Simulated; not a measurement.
# CoSi: alloying with Sn, part 3 of 4

Aim: let Sn take some of the Si sites of CoSi in small ordered cells, and find the energy of mixing, the volume and the gap against composition.

DFT PBEsol, scalar-relativistic, plane waves, PAW. The steps go on from the part before.

### Step 8. x = 0.500: Sn on atoms 9 10 13 14

The COD entry's cell or inner coordinates are ideal or old and differ from later refinements, so a difference from it is no clean test against experiment.

Contents of input.yaml:

```yaml
crystal:
  lattice:
    - [-4.6634374959, 4.6634374959, 0.0]
    - [0.0, 4.6634374959, -4.6634374959]
    - [-4.6634374959, 0.0, -4.6634374959]
  atoms:
    - { symbol: Co, position: [0.5722862295, 0.5722862295, 0.2831413116] }
    - { symbol: Co, position: [0.0722862295, 0.0722862295, 0.7831413116] }
    - { symbol: Co, position: [0.0722862295, 0.7831413116, 0.5722862295] }
    - { symbol: Co, position: [0.5722862295, 0.2831413116, 0.0722862295] }
    - { symbol: Co, position: [0.7831413116, 0.5722862295, 0.5722862295] }
    - { symbol: Co, position: [0.2831413116, 0.0722862295, 0.0722862295] }
    - { symbol: Co, position: [0.5722862295, 0.0722862295, 0.5722862295] }
    - { symbol: Co, position: [0.0722862295, 0.5722862295, 0.0722862295] }
    - { symbol: Sn, position: [0.9205537243, 0.9205537243, 0.238338827] }
    - { symbol: Sn, position: [0.4205537243, 0.4205537243, 0.738338827] }
    - { symbol: Si, position: [0.4205537243, 0.738338827, 0.9205537243] }
    - { symbol: Si, position: [0.9205537243, 0.238338827, 0.4205537243] }
    - { symbol: Sn, position: [0.738338827, 0.9205537243, 0.9205537243] }
    - { symbol: Sn, position: [0.238338827, 0.4205537243, 0.4205537243] }
    - { symbol: Si, position: [0.9205537243, 0.4205537243, 0.9205537243] }
    - { symbol: Si, position: [0.4205537243, 0.9205537243, 0.4205537243] }
basis:
  ecutwfc: 420
kpoints:
  mp_grid: { grid: [8, 8, 8] }
hamiltonian:
  xc: pbesol
scf:
  occupations: { method: gaussian, width: 0.1 }
output:
  forces: true
  stress: true
  eigenvalues: true
relax:
  adjacent_minimum: "off"
  f_tol: 0.015
  max_steps: 60
  cell: { stress_tol: 0.15 }
```

The run is started by

```bash
$ dft run input.yaml --threads 2 --pin off --max-ram 5120MiB --backend cpu --events-out ev --progress --plain --runs-dir out
```

Output:

```text
Warning: RAYON_NUM_THREADS=2 ignored (pool sized by the plan → 2); use --threads N
Engine: dft, x86_64-unknown-linux-gnu
Pseudopotentials: kind: paw
Pseudopotential: Co, paw, valence charge 17, recommended cutoff 420 eV (normal), Co.paw
Pseudopotential: Sn, paw, valence charge 14, recommended cutoff 420 eV (normal), Sn.paw
Pseudopotential: Si, paw, valence charge 4, recommended cutoff 420 eV (normal), Si.paw
Functional definition: PBEsol
  exchange = pbesol_x
  correlation = pbesol_c
Crystal: 16 atoms, lattice volume = 202.838 Å³
Basis set: ecut = 420 eV, 3839 PW (Γ), exchange–correlation on 90×90×90 points (8 copies of the dense FFT grid, shifted against one another)
Bands: 125, of which v1, the nominal top of the filled ones, is band 104 counted from 1 (103 counted from 0)
Symmetry: 4 space group operations
Space group: P21 (ITA 4), of the structure as read, at distance tolerance 5.9e-5 Å
k-points: 150 of 512 (time reversal used)
Non-local potential: Co, projectors of the file, l = 0: 3, l = 1: 2, l = 2: 3, l = 3: 1
Non-local potential: Sn, projectors of the file, l = 0: 2, l = 1: 2, l = 2: 2, l = 3: 2
Non-local potential: Si, projectors of the file, l = 0: 2, l = 1: 2, l = 2: 2
PAW form: soft (Blöchl's): semilocal exchange-correlation on the pseudo side does not see the compensation charge
PAW frozen core: Co, regenerated for the run's functional, and the local potential with it (the file was generated under x = pbe(κ = 0.804, μ = 0.2195149727645171), c = pbe(β = 0.06672455060314922))
PAW frozen core: Sn, regenerated for the run's functional, and the local potential with it (the file was generated under x = pbe(κ = 0.804, μ = 0.2195149727645171), c = pbe(β = 0.06672455060314922))
PAW frozen core: Si, regenerated for the run's functional, and the local potential with it (the file was generated under x = pbe(κ = 0.804, μ = 0.2195149727645171), c = pbe(β = 0.06672455060314922))
PAW one-centre angular grid: Co, 590 points (default); XC on 64 Gauss nodes
PAW one-centre angular grid: Sn, 590 points (default); XC on 64 Gauss nodes
PAW one-centre angular grid: Si, 110 points (default); XC on 64 Gauss nodes
Initial density: superposition of atomic densities (neutral atoms: chi_scale 0, normalization atom), corrected by the library's trained network
Initial wavefunctions: pseudopotential atomic-orbital guess
Functional: x = pbesol(κ = 0.804, μ = 0.12345679012345678), c = pbesol(β = 0.046)
SCF iter   1: F=—  HF=-67031.899651 eV  |F-HF|=—  |Δ(HF+E_count)|=         —  Δρ=1.82e-2  dr2=3.53e-1  ethr=1.77e-3  ⟨swp⟩=6.0  Hψ=70149  notcnv=0  defer=176
preconditioner: auto → Kerker (q_TF=auto, 2.740 Å⁻¹)  [metal: Δε(μ)=0.020 eV  Ē_g=11.534 eV  σ=0.100 eV  W_gap=0.11  n_scr=64 (ndim 8)  ℏωp=31.3 eV  f_vac=0.000  D(μ)=3.51/eV (n_scr^D=14)]
SCF iter   2: F=—  HF=-67031.841471 eV  |F-HF|=—  |Δ(HF+E_count)|=   5.82e-2  Δρ=5.79e-3  dr2=4.35e-2  ethr=1.70e-4  ⟨swp⟩=2.0  Hψ=23103  notcnv=0  defer=1981
SCF iter   3: F=—  HF=-67031.834573 eV  |F-HF|=—  |Δ(HF+E_count)|=   6.90e-3  Δρ=1.06e-3  dr2=3.74e-3  ethr=2.09e-5  ⟨swp⟩=2.0  Hψ=21353  notcnv=0  defer=1981
SCF iter   4: F=—  HF=-67031.833732 eV  |F-HF|=—  |Δ(HF+E_count)|=   8.41e-4  Δρ=2.55e-4  dr2=4.01e-4  ethr=1.80e-6  ⟨swp⟩=2.0  Hψ=24449  notcnv=0  defer=1981
SCF iter   5: F=—  HF=-67031.833628 eV  |F-HF|=—  |Δ(HF+E_count)|=   1.04e-4  Δρ=1.74e-4  dr2=6.46e-5  ethr=1.93e-7  ⟨swp⟩=2.0  Hψ=24358  notcnv=0  defer=1981
SCF iter   6: F=—  HF=-67031.833860 eV  |F-HF|=—  |Δ(HF+E_count)|=   2.32e-4  Δρ=4.76e-5  dr2=3.51e-6  ethr=3.11e-8  ⟨swp⟩=2.1  Hψ=27552  notcnv=0  defer=1981
SCF iter   7: F=—  HF=-67031.833860 eV  |F-HF|=—  |Δ(HF+E_count)|=   1.99e-7  Δρ=2.45e-5  dr2=7.87e-7  ethr=1.69e-9  ⟨swp⟩=2.1  Hψ=28127  notcnv=0  defer=1981
SCF iter   8: F=-67031.833860 eV  HF=-67031.833860 eV  |F-HF|=3.41e-8  |Δ(HF+E_count)|=   1.37e-7  Δρ=5.74e-6  dr2=4.90e-8  ethr=4.81e-11  ⟨swp⟩=8.8  Hψ=95816  notcnv=0
SCF 1 converged in 8 iterations: F = -67031.833860 eV  dr2 = 4.90e-8
relax step   1: F+E_penalty+E_count = -67031.83386020 eV  Δ(F+E_penalty+E_count) = +0.000e0 eV  max|allowed force component| = 1.184e0 eV/Å  Δτ_max = 0.0000 Å  P = +3.784 GPa  Ω = 202.838 Å³  (8 SCF iters, dr2 threshold 1.00e-7 eV, accepted)
[... 14 lines left out ...]
relax step   2: F+E_penalty+E_count = -67032.47590884 eV  Δ(F+E_penalty+E_count) = -6.420e-1 eV  max|allowed force component| = 7.445e-1 eV/Å  Δτ_max = 0.0598 Å  P = -0.537 GPa  Ω = 206.336 Å³  energy of the carried Pulay correction = -3.275e-3 eV  (7 SCF iters, dr2 threshold 1.60e-6 eV, accepted)
[... 25 lines left out ...]
relax step   4: F+E_penalty+E_count = -67032.79631810 eV  Δ(F+E_penalty+E_count) = -5.146e-2 eV  max|allowed force component| = 2.311e-1 eV/Å  Δτ_max = 0.0859 Å  P = -1.820 GPa  Ω = 210.647 Å³  energy of the carried Pulay correction = -7.237e-3 eV  (7 SCF iters, dr2 threshold 1.60e-6 eV, accepted)
[... 24 lines left out ...]
relax step   6: F+E_penalty+E_count = -67032.84948323 eV  Δ(F+E_penalty+E_count) = -6.488e-3 eV  max|allowed force component| = 1.854e-2 eV/Å  Δτ_max = 0.0118 Å  P = -0.025 GPa  Ω = 207.990 Å³  energy of the carried Pulay correction = -4.805e-3 eV  (6 SCF iters, dr2 threshold 1.60e-6 eV, accepted)
[... 21 lines left out ...]
relax step   8: F+E_penalty+E_count = -67032.85692085 eV  Δ(F+E_penalty+E_count) = -7.191e-3 eV  max|allowed force component| = 1.674e-3 eV/Å  Δτ_max = 0.0000 Å  P = +0.052 GPa  Ω = 207.938 Å³  stress off target by 1.25e-1 GPa  SCF on the basis re-selected at this cell (its energy is not comparable with the rows above)  (6 SCF iters)
[... 1 line left out ...]
SCF converged after 6 iterations
Free energy (F): -67032.856921 eV
Harris-Foulkes:  -67032.856921 eV  (|F-HF|=4.51e-10)
Internal energy: -67032.836962 eV  (E = F + TS)
E sigma→0 (E₀):  -67032.846941 eV
Entropy (-TS):   -0.019959 eV (-1.247 meV/atom)
Fermi energy:    16.755540 eV
--- Per-component energies (eV) ---
  E_band       = -1996.767963
  E_kinetic    = 4595.396185
  E_local      = -29845.568414  (includes V_loc(G=0)·N_el)
  E_nonlocal   = 3667.029316
  E_hartree    = 13609.894495
  E_xc         = -3011.459280
  E_vxc        = -2230.999886  (∫ρ·V_xc dr)
  E_paw        = -30161.133543  (= ΣΔE_a)
  E_vpaw       = -5402.410935  (= ΣTr[D̂ρ^β])
  E_aug_tail   = 0.000537  (compensation charges beyond the density's cutoff)
  E_ewald      = -25889.769214
  E_core_change = 2.772956  (= ΣΔE_core)
  E_smearing   = -0.019959  (= −TS)
  E_closure    = 0.000000  (closes the sum)
  Σ components = -67032.856921   (vs F -67032.856921, Δ=0.00e0)
--- Forces (eV/Å), atoms counted from 1 ---
  atom   1  Co    -0.00001935    -0.00133711     0.00018150
  atom   2  Co    -0.00001935    -0.00133711     0.00018150
  atom   3  Co    -0.00130011     0.00093932     0.00141701
  atom   4  Co    -0.00130011     0.00093932     0.00141701
  atom   5  Co    -0.00001935     0.00133711    -0.00018150
  atom   6  Co    -0.00001935     0.00133711    -0.00018150
  atom   7  Co    -0.00130011    -0.00093932    -0.00141701
  atom   8  Co    -0.00130011    -0.00093932    -0.00141701
  atom   9  Sn     0.00135963     0.00062684     0.00138815
  atom  10  Sn     0.00135963     0.00062684     0.00138815
  atom  11  Si    -0.00003989     0.00029145    -0.00167437
  atom  12  Si    -0.00003989     0.00029145    -0.00167437
  atom  13  Sn     0.00135963    -0.00062684    -0.00138815
  atom  14  Sn     0.00135963    -0.00062684    -0.00138815
  atom  15  Si    -0.00003989    -0.00029145     0.00167437
  atom  16  Si    -0.00003989    -0.00029145     0.00167437
  max |Σ_I F_I| component: 1.11e-6 eV/Å
--- Stress (GPa, compression-positive) ---
        0.027618      -0.000000       0.000000
       -0.000000       0.108807       0.040771
        0.000000       0.040770       0.019160
  P = ⅓ Tr σ = 0.0519 GPa (0.519 kbar)
--- Band table (eV; the first three rows and the last of 150) ---
[... 4 lines left out ...]
--- Relaxed structure (7 steps of the walk, 7 accepted, 1 SCFs on fresh bases) ---
  F+E_penalty+E_count = -67032.85692085 eV   max|allowed force component| = 1.674e-3 eV/Å   (the final SCF, on the basis selected at the relaxed cell)
  cell:  # Å, volume = 207.9377 Å³
    - [-4.686387075535202, 4.812693582576215, 0.07911907616857969]
    - [0.0, 4.733574506407636, -4.531925333632611]
    - [-4.686387075535202, -0.07911907616857969, -4.61104440980119]
  atoms:
    - { symbol: Co, position: [0.5899975983084158, 0.5686405768612123, 0.2787648827723543] }
    - { symbol: Co, position: [0.0899975983084158, 0.06864057686121239, 0.7787648827723541] }
    - { symbol: Co, position: [0.08095354101707619, 0.8174411259384065, 0.5559003631491853] }
    - { symbol: Co, position: [0.580953541017076, 0.3174411259384065, 0.05590036314918545] }
    - { symbol: Co, position: [0.778764882772354, 0.5625969420580177, 0.5899975983084159] }
    - { symbol: Co, position: [0.2787648827723541, 0.06259694205801758, 0.08999759830841597] }
    - { symbol: Co, position: [0.5559003631491855, 0.04570496989533185, 0.5809535410170763] }
    - { symbol: Co, position: [0.055900363149185506, 0.5457049698953318, 0.08095354101707616] }
    - { symbol: Sn, position: [0.9141280478665073, 0.927123426755124, 0.2370890642781579] }
    - { symbol: Sn, position: [0.4141280478665069, 0.4271234267551239, 0.737089064278158] }
    - { symbol: Si, position: [0.42820397009679556, 0.7466785126486205, 0.9149625325115078] }
    - { symbol: Si, position: [0.9282039700967957, 0.2466785126486205, 0.41496253251150766] }
    - { symbol: Sn, position: [0.7370890642781578, 0.9216594611002109, 0.914128047866507] }
    - { symbol: Sn, position: [0.23708906427815774, 0.4216594611002112, 0.41412804786650714] }
    - { symbol: Si, position: [0.9149625325115077, 0.4101549847430762, 0.9282039700967956] }
    - { symbol: Si, position: [0.4149625325115077, 0.9101549847430761, 0.4282039700967955] }
```

It took 13 min on 2 threads of AMD EPYC 9R45 (Zen 5), shared host; peak memory 2.8 GiB.

Step by step:

```csv
step,E - E(step 1) (eV/cell),largest force component (eV/Å),pressure (GPa),volume (Å³)
1,0.0000,1.1837,3.78,202.84
2,-0.6420,0.7445,-0.54,206.34
3,-0.9110,0.2144,1.96,204.43
4,-0.9625,0.2311,-1.82,210.65
5,-1.0091,0.0709,0.48,207.63
6,-1.0156,0.0185,-0.02,207.99
7,-1.0159,0.0017,0.01,207.94
8,-1.0231,0.0017,0.05,207.94
```

Step 1 is the start. Step 8 repeats the geometry before it on a plane-wave basis chosen anew for that cell, so its energy need not be comparable with the rows above.

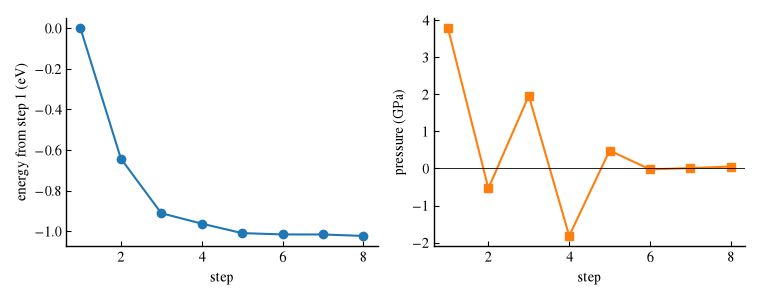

Energy and pressure along the relaxation.

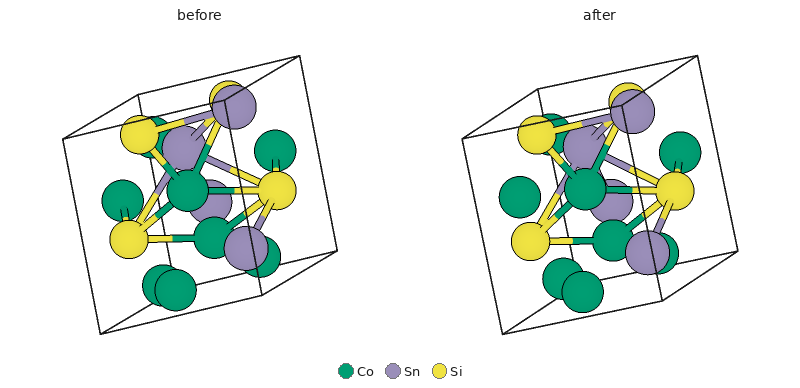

Before and after, at one scale.

|  | before | after | change |
| --- | --- | --- | --- |
| a (Å) | 6.595 | 6.718 | +1.9 % |
| b (Å) | 6.595 | 6.553 | -0.6 % |
| c (Å) | 6.595 | 6.575 | -0.3 % |
| α (°) | 60.00 | 61.56 | +2.6 % |
| β (°) | 60.00 | 61.29 | +2.2 % |
| γ (°) | 60.00 | 59.38 | -1.0 % |
| volume (Å³/atom) | 12.68 | 13.00 | +2.5 % |
| shortest distance (Å) | 2.444 | 2.281 | -6.7 % |
| space group (0.01 Å) | P2_1 | P2_1 | same |

The run keeps the 4 symmetry operations of the start, so it could not have lowered the symmetry.

### Step 9. 2 of 8 sites taken by Sn (atoms 13 16)

Contents of input.yaml:

```yaml
crystal:
  lattice:
    - [-4.5246315092, 4.5246315092, 0.0]
    - [0.0, 4.5246315092, -4.5246315092]
    - [-4.5246315092, 0.0, -4.5246315092]
  atoms:
    - { symbol: Co, position: [0.5725542833, 0.5725542833, 0.2823371501] }
    - { symbol: Co, position: [0.0725542833, 0.0725542833, 0.7823371501] }
    - { symbol: Co, position: [0.0725542833, 0.7823371501, 0.5725542833] }
    - { symbol: Co, position: [0.5725542833, 0.2823371501, 0.0725542833] }
    - { symbol: Co, position: [0.7823371501, 0.5725542833, 0.5725542833] }
    - { symbol: Co, position: [0.2823371501, 0.0725542833, 0.0725542833] }
    - { symbol: Co, position: [0.5725542833, 0.0725542833, 0.5725542833] }
    - { symbol: Co, position: [0.0725542833, 0.5725542833, 0.0725542833] }
    - { symbol: Si, position: [0.9211090746, 0.9211090746, 0.2366727763] }
    - { symbol: Si, position: [0.4211090746, 0.4211090746, 0.7366727763] }
    - { symbol: Si, position: [0.4211090746, 0.7366727763, 0.9211090746] }
    - { symbol: Si, position: [0.9211090746, 0.2366727763, 0.4211090746] }
    - { symbol: Sn, position: [0.7366727763, 0.9211090746, 0.9211090746] }
    - { symbol: Si, position: [0.2366727763, 0.4211090746, 0.4211090746] }
    - { symbol: Si, position: [0.9211090746, 0.4211090746, 0.9211090746] }
    - { symbol: Sn, position: [0.4211090746, 0.9211090746, 0.4211090746] }
basis:
  ecutwfc: 420
kpoints:
  mp_grid: { grid: [8, 8, 8] }
hamiltonian:
  xc: pbesol
scf:
  occupations: { method: gaussian, width: 0.1 }
output:
  forces: true
  stress: true
  eigenvalues: true
relax:
  adjacent_minimum: "off"
  f_tol: 0.015
  max_steps: 60
  cell: { stress_tol: 0.15 }
```

The run is started by

```bash
$ dft run input.yaml --threads 2 --pin off --max-ram 5120MiB --backend cpu --events-out ev --progress --plain --runs-dir out
```

Output:

```text
Warning: RAYON_NUM_THREADS=2 ignored (pool sized by the plan → 2); use --threads N
[... 8 set-up lines as earlier in the session ...]
Crystal: 16 atoms, lattice volume = 185.259 Å³
Basis set: ecut = 420 eV, 3695 PW (Γ), exchange–correlation on 90×90×90 points (8 copies of the dense FFT grid, shifted against one another)
Bands: 113, of which v1, the nominal top of the filled ones, is band 94 counted from 1 (93 counted from 0)
Symmetry: 1 space group operations
Space group: P1 (ITA 1), of the structure as read, at distance tolerance 5.7e-5 Å
k-points: 260 of 512 (time reversal used)
[... 13 set-up lines as earlier in the session ...]
SCF iter   1: F=—  HF=-56378.576988 eV  |F-HF|=—  |Δ(HF+E_count)|=         —  Δρ=1.84e-2  dr2=3.43e-1  ethr=1.77e-3  ⟨swp⟩=6.1  Hψ=111398  notcnv=0  defer=262
preconditioner: auto → Resta (q_TF=auto, 2.735 Å⁻¹)  ε∞=11.2  [insulator: Δε(μ)=0.124 eV  Ē_g=9.500 eV  σ=0.100 eV  W_gap=0.51  n_scr=58 (ndim 8)  ℏωp=30.4 eV  f_vac=0.000  D(μ)=2.92/eV (n_scr^D=14)  ε∞_Penn≈11.2]
SCF iter   2: F=—  HF=-56378.522044 eV  |F-HF|=—  |Δ(HF+E_count)|=   5.49e-2  Δρ=5.48e-3  dr2=3.88e-2  ethr=1.82e-4  ⟨swp⟩=3.0  Hψ=48069  notcnv=0  defer=3170
preconditioner: auto → Kerker (q_TF=auto, 2.735 Å⁻¹)  [metal: Δε(μ)=0.112 eV  Ē_g=9.498 eV  σ=0.100 eV  W_gap=0.48  n_scr=58 (ndim 8)  ℏωp=30.4 eV  f_vac=0.000  D(μ)=3.09/eV (n_scr^D=14)]
SCF iter   3: F=—  HF=-56378.516586 eV  |F-HF|=—  |Δ(HF+E_count)|=   5.46e-3  Δρ=1.10e-3  dr2=3.60e-3  ethr=2.07e-5  ⟨swp⟩=2.6  Hψ=44411  notcnv=0  defer=3170
SCF iter   4: F=—  HF=-56378.516012 eV  |F-HF|=—  |Δ(HF+E_count)|=   5.74e-4  Δρ=2.76e-4  dr2=3.99e-4  ethr=1.91e-6  ⟨swp⟩=2.0  Hψ=35696  notcnv=0  defer=3170
SCF iter   5: F=—  HF=-56378.515936 eV  |F-HF|=—  |Δ(HF+E_count)|=   7.62e-5  Δρ=1.02e-4  dr2=2.83e-5  ethr=2.12e-7  ⟨swp⟩=2.0  Hψ=38681  notcnv=0  defer=3170
SCF iter   6: F=—  HF=-56378.516116 eV  |F-HF|=—  |Δ(HF+E_count)|=   1.80e-4  Δρ=5.31e-5  dr2=5.29e-6  ethr=1.51e-8  ⟨swp⟩=2.0  Hψ=39650  notcnv=0  defer=3170
SCF iter   7: F=—  HF=-56378.516115 eV  |F-HF|=—  |Δ(HF+E_count)|=   2.86e-7  Δρ=1.79e-5  dr2=4.12e-7  ethr=2.82e-9  ⟨swp⟩=2.4  Hψ=42894  notcnv=0  defer=3170
SCF iter   8: F=-56378.516115 eV  HF=-56378.516115 eV  |F-HF|=1.52e-8  |Δ(HF+E_count)|=   6.38e-8  Δρ=3.66e-6  dr2=1.81e-8  ethr=5.32e-11  ⟨swp⟩=9.7  Hψ=130035  notcnv=0
SCF 1 converged in 8 iterations: F = -56378.516115 eV  dr2 = 1.81e-8
relax step   1: F+E_penalty+E_count = -56378.51611520 eV  Δ(F+E_penalty+E_count) = +0.000e0 eV  max|allowed force component| = 2.777e0 eV/Å  Δτ_max = 0.0000 Å  P = +3.901 GPa  Ω = 185.259 Å³  (8 SCF iters, dr2 threshold 1.00e-7 eV, accepted)
[... 15 lines left out ...]
relax step   2: F+E_penalty+E_count = -56379.44219037 eV  Δ(F+E_penalty+E_count) = -9.261e-1 eV  max|allowed force component| = 9.360e-1 eV/Å  Δτ_max = 0.0986 Å  P = -0.403 GPa  Ω = 187.557 Å³  energy of the carried Pulay correction = -2.185e-3 eV  (8 SCF iters, dr2 threshold 1.60e-6 eV, accepted)
[... 25 lines left out ...]
relax step   4: F+E_penalty+E_count = -56379.67484138 eV  Δ(F+E_penalty+E_count) = -2.200e-2 eV  max|allowed force component| = 1.571e-1 eV/Å  Δτ_max = 0.0611 Å  P = -1.216 GPa  Ω = 188.938 Å³  energy of the carried Pulay correction = -3.486e-3 eV  (7 SCF iters, dr2 threshold 1.60e-6 eV, accepted)
[... 25 lines left out ...]
relax step   6: F+E_penalty+E_count = -56379.68846949 eV  Δ(F+E_penalty+E_count) = -5.317e-4 eV  max|allowed force component| = 5.276e-3 eV/Å  Δτ_max = 0.0052 Å  P = +0.010 GPa  Ω = 187.728 Å³  energy of the carried Pulay correction = -2.348e-3 eV  (6 SCF iters, dr2 threshold 1.57e-7 eV, accepted)
[... 4 lines left out ...]
Step cancelled. What follows is not a result of the run: it is the report of the last solve that finished, which converged after 6 SCF iterations.
Free energy (F): -56379.688469 eV
Harris-Foulkes:  -56379.688470 eV  (|F-HF|=1.56e-8)
Internal energy: -56379.669187 eV  (E = F + TS)
E sigma→0 (E₀):  -56379.678828 eV
Entropy (-TS):   -0.019283 eV (-1.205 meV/atom)
Fermi energy:    17.049184 eV
--- Per-component energies (eV) ---
  E_band       = -1888.678624
  E_kinetic    = 4315.010413
  E_local      = -29001.787371  (includes V_loc(G=0)·N_el)
  E_nonlocal   = 3763.453634
  E_hartree    = 12927.118443
  E_xc         = -2371.219578
  E_vxc        = -2141.995454  (∫ρ·V_xc dr)
  E_paw        = -23015.984617  (= ΣΔE_a)
  E_vpaw       = -4677.588319  (= ΣTr[D̂ρ^β])
  E_aug_tail   = 0.000732  (compensation charges beyond the density's cutoff)
  E_ewald      = -22998.527239
  E_core_change = 2.266397  (= ΣΔE_core)
  E_smearing   = -0.019283  (= −TS)
  E_closure    = 0.000000  (closes the sum)
  Σ components = -56379.688469   (vs F -56379.688469, Δ=0.00e0)
--- Forces (eV/Å), atoms counted from 1 ---
  atom   1  Co    -0.00265447     0.00103194     0.00147124
  atom   2  Co    -0.00139870     0.00293459    -0.00226755
  atom   3  Co     0.00215942    -0.00097707     0.00225871
  atom   4  Co     0.00200093    -0.00084184     0.00211871
  atom   5  Co     0.00120784     0.00153344    -0.00247921
  atom   6  Co    -0.00119355     0.00314528     0.00036634
  atom   7  Co     0.00391368    -0.00344237     0.00129827
  atom   8  Co    -0.00304916    -0.00279954    -0.00024772
  atom   9  Si     0.00162915     0.00129427     0.00000564
  atom  10  Si    -0.00338480    -0.00014172    -0.00028473
  atom  11  Si     0.00137411    -0.00031691     0.00279630
  atom  12  Si     0.00332777     0.00191242    -0.00088674
  atom  13  Sn    -0.00172537    -0.00128104    -0.00073898
  atom  14  Si     0.00078261    -0.00236521     0.00187703
  atom  15  Si    -0.00184905    -0.00202254    -0.00527534
  atom  16  Sn    -0.00117192     0.00231629    -0.00000852
  max |Σ_I F_I| component: 3.15e-5 eV/Å
--- Stress (GPa, compression-positive) ---
       -0.136513      -0.007950       0.002464
       -0.007950      -0.139577       0.004198
        0.002464       0.004199      -0.148355
  P = ⅓ Tr σ = -0.1415 GPa (-1.415 kbar)
--- Band table (eV; the first three rows and the last of 260) ---
[... 4 lines left out ...]
End of that report.
Error: SIGTERM received: cancelled by the caller after 1 completed SCF iterations
```

Run time: 15 min. Hardware: 2 threads of AMD EPYC 9R45 (Zen 5), shared host.

Time ran out before the run ended; nothing from it is used below.

[end of part 3 of 4]
